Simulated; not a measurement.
**Screening in Al2ZnO4 (Gahnite)**

Aim: the electronic dielectric constant of Al2ZnO4 (Gahnite) by perturbation theory, a sum over states and the RPA step of G0W0.

Calculated with an electronic-structure code; linear response on LDA, plane waves, PAW.

**1. The starting structure**

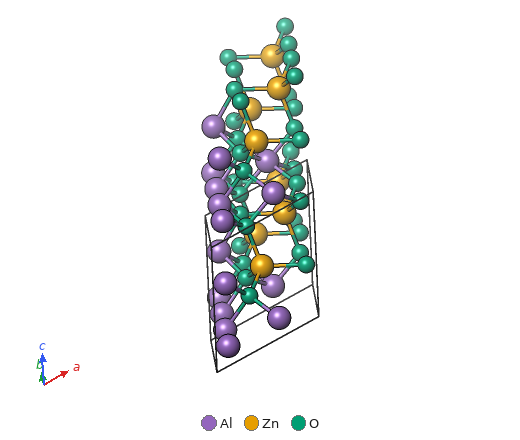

The cell as given, slightly off an axis (aluminium purple, zinc orange, oxygen teal). 1×2×2 cells are drawn. Bonds to atoms that aren't drawn are left out.

The cell and positions come from the Crystallography Open Database and are kept as given unless a step says otherwise.

**2. Response to a homogeneous field**

ε∞ sets how strongly the crystal screens. Perturbation theory gives it with local fields and without a sum over empty bands.

This step: dielectric response by perturbation theory, LDA, plane waves, PAW; PAW set soft_1.

The input, input.yaml:

```yaml
crystal:
  lattice:
    - [0.0, 4.0427, 4.0427]
    - [4.0427, 0.0, 4.0427]
    - [4.0427, 4.0427, 0.0]
  atoms:
    - { symbol: Al, position: [0.125, 0.125, 0.125] }
    - { symbol: Al, position: [0.625, 0.125, 0.125] }
    - { symbol: Al, position: [0.125, 0.125, 0.625] }
    - { symbol: Al, position: [0.125, 0.625, 0.125] }
    - { symbol: Zn, position: [0.75, 0.75, 0.75] }
    - { symbol: Zn, position: [0.5, 0.5, 0.5] }
    - { symbol: O, position: [0.8894, 0.8894, 0.8894] }
    - { symbol: O, position: [0.9182, 0.3606, 0.3606] }
    - { symbol: O, position: [0.8894, 0.8894, 0.3318] }
    - { symbol: O, position: [0.3606, 0.9182, 0.3606] }
    - { symbol: O, position: [0.3318, 0.8894, 0.8894] }
    - { symbol: O, position: [0.3606, 0.3606, 0.3606] }
    - { symbol: O, position: [0.8894, 0.3318, 0.8894] }
    - { symbol: O, position: [0.3606, 0.3606, 0.9182] }
kpoints:
  mp_grid: { grid: [4, 4, 4] }
hamiltonian:
  xc: lda
  pseudopotentials: { kind: paw, paw: { folder: soft_1 }, xc_functional: pbe }
scf:
  occupations: { method: fixed }
dielectric: {}
```

Run with:

```
dft run input.yaml --threads 3 --pin off --max-ram 92160MiB --backend cuda --events-out ev --progress --plain --runs-dir out --devices 1 --max-vram 13GiB
```

Numbers of over 12 decimals in the logs are rounded to 6 here.

Log:

```text
GPUs: using 1 of 1 available (devices: 1).
Engine: dft, x86_64-unknown-linux-gnu
Pseudopotentials: kind: paw
Pseudopotential: Al, paw, valence charge 3, recommended cutoff 420 eV (normal), soft_1/Al.paw
Pseudopotential: Zn, paw, valence charge 12, recommended cutoff 420 eV (normal), soft_1/Zn.paw
Pseudopotential: O, paw, valence charge 6, recommended cutoff 420 eV (normal), soft_1/O.paw
Functional definition: SPW92
  exchange = slater_x
  correlation = pw_c
device memory: the entry about to start is reckoned to put 3.0 GiB on a device that reports 62.0 GiB free (of which the cap on the GPU budget leaves the run 13.0 GiB)
GPU FFT provider: cuFFT
GPU libraries: cuBLAS 13.8.2, cuFFT 12.4.0, cuSOLVER 12.3.4
Crystal: 14 atoms, lattice volume = 132.143 Å³
Basis set: ecut = 420 eV, 2637 PW (Γ), exchange–correlation on 80×80×80 points (8 copies of the dense FFT grid, shifted against one another)
Bands: 56, of which v1, the nominal top of the filled ones, is band 42 counted from 1 (41 counted from 0)
Symmetry: 48 space group operations
k-points: 13 of 64 (irreducible under 8 space group operations, time reversal used)
Non-local potential: Al, projectors of the file, l = 0: 2, l = 1: 2, l = 2: 1
Non-local potential: Zn, projectors of the file, l = 0: 2, l = 1: 2, l = 2: 3, l = 3: 1
Non-local potential: O, projectors of the file, l = 0: 2, l = 1: 2, l = 2: 1
PAW form: soft (Blöchl's): semilocal exchange-correlation on the pseudo side does not see the compensation charge
PAW frozen core: Al, regenerated for the run's functional, and the local potential with it (the file was generated under x = pbe(κ = 0.804, μ = 0.219515), c = pbe(β = 0.066725))
PAW frozen core: Zn, regenerated for the run's functional, and the local potential with it (the file was generated under x = pbe(κ = 0.804, μ = 0.219515), c = pbe(β = 0.066725))
PAW frozen core: O, regenerated for the run's functional, and the local potential with it (the file was generated under x = pbe(κ = 0.804, μ = 0.219515), c = pbe(β = 0.066725))
PAW one-centre angular grid: Al, 110 points (default); XC on 64 Gauss nodes
PAW one-centre angular grid: Zn, 590 points (default); XC on 64 Gauss nodes
PAW one-centre angular grid: O, 110 points (default); XC on 64 Gauss nodes
Initial density: superposition of atomic densities (chi_scale 0.1, normalization cell, long waves kept (reshape's long-wave potential 0.23 eV rms))
Initial wavefunctions: pseudopotential atomic-orbital guess
GPU buffer pool allocated for 64000 grid points (all kernels)
GPU transforms: local potential and band sums: pruned to the plane-wave sphere, on 40×40×40
Functional: x = slater, c = lda
SCF iter   1: F=—  HF=-13009.701561 eV  |F-HF|=—  |Δ(HF+E_count)|=         —  Δρ=1.23e-1  dr2=1.42e1  ethr=3.10e-3  ⟨swp⟩=4.9  Hψ=2515  notcnv=0  defer=149
preconditioner: auto → Resta (q_TF=auto, 2.530 Å⁻¹)  ε∞=4.0  [insulator: Δε(μ)=4.737 eV  Ē_g=17.115 eV  n_scr=26 (ndim 8)  ℏωp=29.6 eV  f_vac=0.000  ε∞_Penn≈4.0]
SCF iter   2: F=—  HF=-13005.314924 eV  |F-HF|=—  |Δ(HF+E_count)|=    4.39e0  Δρ=3.48e-2  dr2=1.15e0  ethr=3.10e-3  ⟨swp⟩=3.0  Hψ=1480  notcnv=0  defer=153
SCF iter   3: F=—  HF=-13004.721366 eV  |F-HF|=—  |Δ(HF+E_count)|=   5.94e-1  Δρ=1.99e-2  dr2=4.16e-1  ethr=1.37e-3  ⟨swp⟩=2.0  Hψ=1305  notcnv=0  defer=156
SCF iter   4: F=—  HF=-13004.654018 eV  |F-HF|=—  |Δ(HF+E_count)|=   6.73e-2  Δρ=1.04e-2  dr2=6.40e-2  ethr=4.95e-4  ⟨swp⟩=3.0  Hψ=1305  notcnv=0  defer=156
SCF iter   5: F=—  HF=-13004.663668 eV  |F-HF|=—  |Δ(HF+E_count)|=   9.65e-3  Δρ=3.86e-3  dr2=8.95e-3  ethr=7.62e-5  ⟨swp⟩=2.7  Hψ=1142  notcnv=0  defer=156
SCF iter   6: F=—  HF=-13004.661053 eV  |F-HF|=—  |Δ(HF+E_count)|=   2.61e-3  Δρ=8.98e-4  dr2=4.85e-4  ethr=1.06e-5  ⟨swp⟩=3.0  Hψ=1140  notcnv=0  defer=156
SCF iter   7: F=—  HF=-13004.661168 eV  |F-HF|=—  |Δ(HF+E_count)|=   1.15e-4  Δρ=1.07e-4  dr2=9.87e-6  ethr=5.77e-7  ⟨swp⟩=2.0  Hψ=1088  notcnv=0  defer=148
SCF iter   8: F=—  HF=-13004.661179 eV  |F-HF|=—  |Δ(HF+E_count)|=   1.10e-5  Δρ=1.65e-5  dr2=3.20e-7  ethr=1.17e-8  ⟨swp⟩=2.0  Hψ=1151  notcnv=0  defer=120
SCF iter   9: F=—  HF=-13004.661179 eV  |F-HF|=—  |Δ(HF+E_count)|=   1.46e-8  Δρ=3.73e-6  dr2=1.58e-8  ethr=3.81e-10  ⟨swp⟩=2.7  Hψ=1226  notcnv=0  defer=120
SCF iter  10: F=—  HF=-13004.661179 eV  |F-HF|=—  |Δ(HF+E_count)|=  7.66e-10  Δρ=3.88e-7  dr2=1.69e-10  ethr=1.89e-11  ⟨swp⟩=2.4  Hψ=1136  notcnv=0  defer=120
SCF iter  11: F=-13004.661179 eV  HF=-13004.661179 eV  |F-HF|=1.27e-11  |Δ(HF+E_count)|=  9.09e-12  Δρ=1.24e-7  dr2=1.16e-11  ethr=1.00e-12  ⟨swp⟩=14.3  Hψ=3514  notcnv=0
SCF 1 converged in 11 iterations: F = -13004.661179 eV  dr2 = 1.16e-11
  greatest PAW one-centre occupation: 0.988 electrons in one spin orbital (limit 2), on the Zn atom at site 5 (counted from 0), in its partial waves of l = 2
the response reads at least the filled bands of the reference SCF and the lowest empty band at each k-point, and that SCF's band table does not vouch for those bands. The notice of the band table in this run's record says why
device memory: the entry about to start is reckoned to put 0.8 GiB on a device that reports 66.2 GiB free (of which the cap on the GPU budget leaves the run 13.0 GiB)
NSCF: frozen V_eff on 1 k-points
device memory: the entry about to start is reckoned to put 0.1 GiB (of the 0.1 GiB reckoned in all, the device holds 0.1 GiB already) on a device that reports 66.8 GiB free (of which the cap on the GPU budget leaves the run 13.0 GiB)
device memory: the entry about to start is reckoned to put 1.7 GiB (of the 1.8 GiB reckoned in all, the device holds 0.1 GiB already) on a device that reports 66.8 GiB free (of which the cap on the GPU budget leaves the run 13.0 GiB)
DFPT response loops at Γ: preconditioner auto → none (the input reference at scf.mixing.eps_inf says where Resta's filter doesn't serve); β = 0.50; Broyden in place of MSR1
── the response to a field inside a basis, on 4×4×4 k-points: an SCF that follows is theirs, and a resumed run solves both again ──
device memory: the entry about to start is reckoned to put 0.4 GiB on a device that reports 56.7 GiB free (of which the cap on the GPU budget leaves the run 13.0 GiB)
GPU FFT provider: cuFFT
GPU libraries: cuBLAS 13.8.2, cuFFT 12.4.0, cuSOLVER 12.3.4
Bands: 43, of which v1, the nominal top of the filled ones, is band 42 counted from 1 (41 counted from 0)
k-points: 10 of 64 (irreducible under 12 space group operations)
Initial density: handed on by an earlier stage of this run
Initial wavefunctions: pseudopotential atomic-orbital guess (no wavefunctions were taken with the density)
GPU buffer pool allocated for 64000 grid points (all kernels)
GPU transforms: band sums: pruned to the plane-wave sphere, on 40×40×40
Eigensolver: Dense (10 Hₖ)
SCF iter   1: F=—  HF=-13004.272012 eV  |F-HF|=—  |Δ(HF+E_count)|=         —  Δρ=6.24e-4  dr2=1.55e-4  ethr=1.00e-1
preconditioner: auto → Resta (q_TF=auto, 2.530 Å⁻¹)  ε∞=7.3  [insulator: Δε(μ)=4.311 eV  Ē_g=11.762 eV  n_scr=26 (ndim 8)  ℏωp=29.6 eV  f_vac=0.000  ε∞_Penn≈7.3]
SCF iter   2: F=—  HF=-13004.272021 eV  |F-HF|=—  |Δ(HF+E_count)|=   8.97e-6  Δρ=3.56e-4  dr2=6.19e-5  ethr=1.84e-7
SCF iter   3: F=—  HF=-13004.272025 eV  |F-HF|=—  |Δ(HF+E_count)|=   3.91e-6  Δρ=1.19e-4  dr2=7.18e-6  ethr=7.37e-8
SCF iter   4: F=—  HF=-13004.272021 eV  |F-HF|=—  |Δ(HF+E_count)|=   3.63e-6  Δρ=2.37e-5  dr2=5.22e-7  ethr=8.55e-9
SCF iter   5: F=—  HF=-13004.272021 eV  |F-HF|=—  |Δ(HF+E_count)|=   7.47e-8  Δρ=1.53e-5  dr2=1.81e-7  ethr=6.21e-10
SCF iter   6: F=-13004.272021 eV  HF=-13004.272021 eV  |F-HF|=1.44e-9  |Δ(HF+E_count)|=   1.60e-9  Δρ=2.08e-6  dr2=5.76e-9  ethr=2.15e-10
SCF 1 converged in 6 iterations: F = -13004.272021 eV  dr2 = 5.76e-9
device memory: the entry about to start is reckoned to put 0.1 GiB on a device that reports 56.3 GiB free (of which the cap on the GPU budget leaves the run 12.9 GiB)
device memory: the entry about to start is reckoned to put 2.1 GiB on a device that reports 55.9 GiB free (of which the cap on the GPU budget leaves the run 12.8 GiB)
DFPT response loops at Γ: mixed as the last ones told, above
SCF converged after 11 iterations
Free energy (F): -13004.661179 eV
Harris-Foulkes:  -13004.661179 eV  (|F-HF|=1.27e-11)
Internal energy: -13004.661179 eV  (E = F + TS)
E sigma→0 (E₀):  -13004.661179 eV
Fermi energy:    7.098527 eV
--- Per-component energies (eV) ---
  E_band       = 109.499583
  E_kinetic    = 1763.100757
  E_local      = -6581.676300  (includes V_loc(G=0)·N_el)
  E_nonlocal   = 2128.804272
  E_hartree    = 2492.603234
  E_xc         = -878.194447
  E_vxc        = -958.478500  (∫ρ·V_xc dr)
  E_paw        = -6653.970607  (= ΣΔE_a)
  E_vpaw       = -1227.463090  (= ΣTr[D̂ρ^β])
  E_aug_tail   = 0.006221  (compensation charges beyond the density's cutoff)
  E_ewald      = -5279.446833
  E_core_change = 4.112525  (= ΣΔE_core)
  E_smearing   = -0.000000  (= −TS)
  E_closure    = 0.000000  (closes the sum)
  Σ components = -13004.661179   (vs F -13004.661179, Δ=0.00e0)
--- Band table (eV; the first three rows and the last of 13) ---
  k-point 0: bands = [... 38 lower, 6.5782, 7.0985, 7.0985, 7.0985, 11.1159, 14.2554, 14.7737, 14.7737, ... 10 higher]
  k-point 1: bands = [... 38 lower, 6.5675, 6.5675, 7.0134, 7.0134, 12.0256, 14.0475, 15.2166, 15.2270, ... 10 higher]
  k-point 2: bands = [... 38 lower, 6.6884, 6.6884, 6.8003, 6.8003, 13.2348, 13.4334, 15.3817, 15.8160, ... 10 higher]
  k-point 12: bands = [... 38 lower, 6.4121, 6.4121, 6.4859, 6.4859, 13.9891, 13.9891, 15.5665, 15.5665, ... 10 higher]
--- Dielectric response (ions clamped): 3 representative field directions + reference, inside a basis on a mesh of 64 k-points (Σ response iterations 15) ---
  ε∞ (high-frequency dielectric tensor):
        3.463006     0.000000     0.000000
        0.000000     3.463006    -0.000000
        0.000000    -0.000000     3.463006
  Born effective charges Z* (e; rows j = field, columns β = displacement):
    site 0:
         2.91037    0.13649    0.13649
         0.13649    2.91037    0.13649
         0.13649    0.13649    2.91037
    site 1:
         2.91037   -0.13649   -0.13649
        -0.13649    2.91037    0.13649
        -0.13649    0.13649    2.91037
    site 2:
         2.91037    0.13649   -0.13649
         0.13649    2.91037   -0.13649
        -0.13649   -0.13649    2.91037
    site 3:
         2.91037   -0.13649    0.13649
        -0.13649    2.91037   -0.13649
         0.13649   -0.13649    2.91037
    site 4:
         2.07554   -0.00000    0.00000
        -0.00000    2.07554   -0.00000
         0.00000    0.00000    2.07554
    site 5:
         2.07554   -0.00000   -0.00000
        -0.00000    2.07554    0.00000
         0.00000    0.00000    2.07554
    site 6:
        -1.97407   -0.13342   -0.13342
        -0.13342   -1.97407   -0.13342
        -0.13342   -0.13342   -1.97407
    site 7:
        -1.97407    0.13342    0.13342
         0.13342   -1.97407   -0.13342
         0.13342   -0.13342   -1.97407
    site 8:
        -1.97407   -0.13342    0.13342
        -0.13342   -1.97407    0.13342
         0.13342    0.13342   -1.97407
    site 9:
        -1.97407    0.13342   -0.13342
         0.13342   -1.97407    0.13342
        -0.13342    0.13342   -1.97407
    site 10:
        -1.97407    0.13342    0.13342
         0.13342   -1.97407   -0.13342
         0.13342   -0.13342   -1.97407
    site 11:
        -1.97407   -0.13342   -0.13342
        -0.13342   -1.97407   -0.13342
        -0.13342   -0.13342   -1.97407
    site 12:
        -1.97407    0.13342   -0.13342
         0.13342   -1.97407    0.13342
        -0.13342    0.13342   -1.97407
    site 13:
        -1.97407   -0.13342    0.13342
        -0.13342   -1.97407    0.13342
         0.13342    0.13342   -1.97407
  Z* charge neutrality: 8.339e-3 e pre-enforcement
  solved inside a basis spanned on kpoints, on 4×4×4 k-points, its susceptibility summed on 8×8×8: ε∞ is read to err by 1.5e-2, Z* by 1.4e-2 e (field_mesh: kpoints solves on kpoints); Z* is corrected for what the basis lacks
```

Run time: 27 s. Hardware: 1 × NVIDIA H100 80GB HBM3 (shared by 6 runs) with 3 threads of AMD EPYC 7R13 (Zen 3), shared host; peak memory 1.4 GiB; 39 s of CPU time.

Reading the cycles: dr2 is the Hartree energy of the density residual (eV), the measure of convergence; HF is the Harris–Foulkes estimate of the energy, which meets the free energy F at convergence.

Numbers from this step:

```
stated error of ε∞ : 0.015
```

One over ε∞ averages 0.29, somewhat over the quarter of exact exchange in PBE0.

High-frequency dielectric tensor:

```
3.46 0.00 0.00
0.00 3.46 0.00
0.00 0.00 3.46
```

Born effective charge (e), principal values of the symmetric part by kind of site:

```
atom  atoms with these values    low  middle   high   mean
 Al1                        4   2.77    2.77   3.18   2.91
 Zn5                        2   2.08    2.08   2.08   2.08
  O7                        8  -2.24   -1.84  -1.84  -1.97
```

In full for Zn5:

```
2.08 0.00 0.00
0.00 2.08 0.00
0.00 0.00 2.08
```

**3. Independent-particle spectrum**

The independent-particle spectrum shows where the oscillator strength lies, before excitons and local fields.

This step: independent-particle optics on LDA, plane waves, PAW; PAW set soft_1.

input.yaml: that of step 2 with these lines changed.

```diff
@@ -21,3 +21,3 @@
 kpoints:
-  mp_grid: { grid: [4, 4, 4] }
+  mp_grid: { grid: [6, 6, 6] }
 hamiltonian:
@@ -27,2 +27,4 @@
   occupations: { method: fixed }
-dielectric: {}
+  n_extra_bands: 90
+output:
+  optics: { e_range: [0, 25], de: 0.1, sigma: 0.2 }
```

Log:

```text
[...]
GPUs: using 1 of 1 available (devices: 1).
[...]
GPU FFT provider: cuFFT
GPU libraries: cuBLAS 13.8.2, cuFFT 12.4.0, cuSOLVER 12.3.4
Crystal: 14 atoms, lattice volume = 132.143 Å³
Basis set: ecut = 420 eV, 2637 PW (Γ)
Bands: 132, of which v1, the nominal top of the filled ones, is band 42 counted from 1 (41 counted from 0)
Symmetry: 48 space group operations
[...]
k-points: 16 of 216
[...]
GPU buffer pool allocated for 64000 grid points (all kernels)
[...]
SCF iter   1: F=—  HF=-13009.703324 eV  |F-HF|=—  |Δ(HF+E_count)|=         —  Δρ=1.23e-1  dr2=1.42e1  ethr=3.10e-3  ⟨swp⟩=4.9  Hψ=7756  notcnv=0  defer=1386
[...]
SCF iter  11: F=-13004.661319 eV  HF=-13004.661319 eV  |F-HF|=0.00e0  |Δ(HF+E_count)|=  1.46e-11  Δρ=2.61e-8  dr2=5.05e-13  ethr=1.00e-12  ⟨swp⟩=14.2  Hψ=18221  notcnv=0
SCF 1 converged in 11 iterations: F = -13004.661319 eV  dr2 = 5.05e-13
[...]
Optics k sum: 0 of 16 k-points
Optics k sum: 1 of 16 k-points
[...]
Optics k sum: 16 of 16 k-points
[...]
SCF converged after 11 iterations
Free energy (F): -13004.661319 eV
[...]
Internal energy: -13004.661319 eV  (E = F + TS)
E sigma→0 (E₀):  -13004.661319 eV
Fermi energy:    7.098451 eV
[...]
--- Band table (eV; the first three rows and the last of 16) ---
  k-point 0: bands = [... 38 lower, 6.5781, 7.0985, 7.0985, 7.0985, 11.1159, 14.2554, 14.7737, 14.7737, ... 86 higher]
  k-point 1: bands = [... 38 lower, 6.5652, 6.5866, 7.0650, 7.0650, 11.5818, 14.1609, 14.9890, 14.9890, ... 86 higher]
  k-point 2: bands = [... 38 lower, 6.5922, 6.5922, 6.9395, 6.9395, 12.4957, 13.8831, 15.2873, 15.4959, ... 86 higher]
  k-point 15: bands = [... 38 lower, 6.3782, 6.3782, 6.5293, 6.5293, 13.9651, 13.9651, 15.6388, 15.6388, ... 86 higher]
```

Elapsed: 23 s, on 1 × NVIDIA H100 80GB HBM3 (shared by 6 runs) with 3 threads; peak memory 1.8 GiB.

This step gave:

```
ε∞ without local fields (xx, yy, zz)                                   : 3.589, 3.589, 3.589
electrons in the f-sum (xx, yy, zz)                                    : 49.74, 49.74, 49.74
bands in the explicit sum (the static value is completed to all bands) : 132
```

The sum gives ε∞ = 3.59 without local fields.

The ε₂, xx=yy=zz has structure finer than the step of the table below, so its rows give means over 1 eV, whole bins alone (the curve runs from 0 to 25 eV). Peaks (eV: height): 7.5: 2.97, 11.6: 5.14.

Independent particles, no local fields, Gaussian width 0.2 eV. Table of ε₂, xx=yy=zz by photon energy; means over each step:

```
photon energy (eV)  ε₂, xx=yy=zz
                 3             0
                 4         0.222
                 5         0.811
                 6          1.04
                 7          1.76
                 8          1.52
                 9          2.24
                10          3.42
                11          4.41
                12          4.54
                13          3.90
                14          3.86
                15          3.58
                16          3.11
                17          2.92
                18          2.50
                19          1.38
                20         0.951
                21         0.932
                22         0.741
                23         0.616
                24         0.485
```

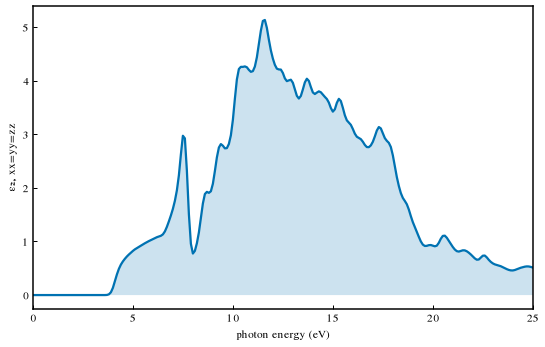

ε₂, xx=yy=zz, plotted against photon energy.

The loss function, xx=yy=zz has structure finer than the step of the table below, so its rows give means over 1 eV, whole bins alone (the curve runs from 0 to 25 eV). Peaks (eV: height): 23.9: 2.13.

Independent particles, no local fields, Gaussian width 0.2 eV. The loss function, xx=yy=zz by photon energy; means over each step:

```
photon energy (eV)  loss function, xx=yy=zz
                 3                        0
                 4                   0.0111
                 5                   0.0419
                 6                   0.0527
                 7                   0.0698
                 8                   0.0933
                 9                   0.0810
                10                    0.102
                11                    0.138
                12                    0.189
                13                    0.228
                14                    0.244
                15                    0.275
                16                    0.322
                17                    0.341
                18                    0.332
                19                    0.464
                20                    0.864
                21                    0.957
                22                     1.27
                23                     1.60
                24                     1.97
```

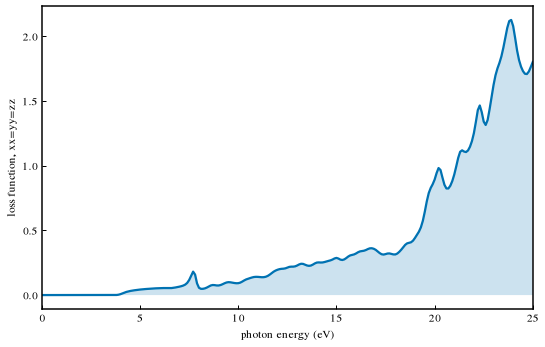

Loss function, xx=yy=zz against photon energy.

[end of part 1 of 2]

[Paths, hosts, dates, memory and timing lines, banners, echoed tables and standing remarks are left out of the program output.]

[Logs are printed without paths, hosts, clocks, repeated set-up lines and the standing remarks that a program may print on its own settings, such as how far it seeks lower states.]

[Runs of the session that timed out or met a known fault of the program may be left out.]

[Cells called generated may have been cut or substituted from an entry of the Crystallography Open Database or the Materials Project.]

[Hosts, paths, dates, database ids (printed as entryN), source tags and the programs' standing remarks are cut or masked in the printed files.]
